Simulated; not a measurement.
# ε₂ of ZnO: PBEsol, r²SCAN and LDA compared

Zincite (ZnO), hexagonal, space group P6₃mc (No. 186), with a = 3.249 Å and c = 5.206 Å. The same cell was run with PBEsol, r²SCAN and LDA on 12 × 12 × 7 k-points with the bands interpolated in between, from independent transitions between the bands. The plot shows ε₂ for a field across the optic axis.

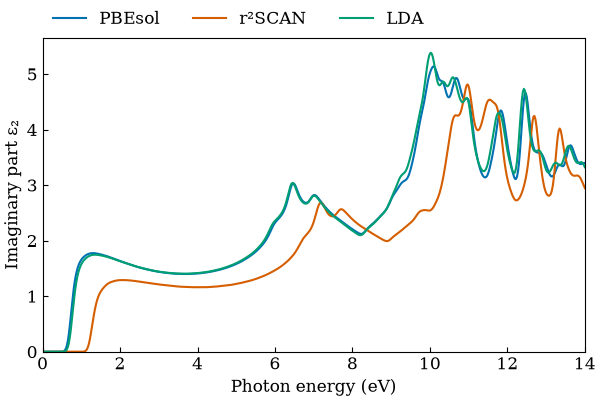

| functional | smallest vertical gap (eV) | ε∞, field across the optic axis |
| --- | --- | --- |
| PBEsol | 0.70 | 5.48 |
| r²SCAN | 1.23 | 4.37 |
| LDA | 0.74 | 5.43 |

r²SCAN opens the widest vertical gap, 1.23 eV, 0.53 eV more than PBEsol, and has the lowest ε∞. Excitons are missing, so measured absorption is stronger near its onset. Local fields are left out. All of these functionals as a rule give too small a gap.

Unless a measurement is named, the values are calculated.

Wall times of the underlying runs (SCF, optical response and bands, ZnO, 4 atoms, k-mesh 8×8×5, dense mesh 12×12×7), all on 4 threads of Arm Neoverse V1, shared host:

| level | cutoff | wall time |
| --- | --- | --- |
| PBEsol | 420 eV | 32 s |
| LDA | 420 eV | 32 s |
| r2SCAN | 500 eV | 35 s |
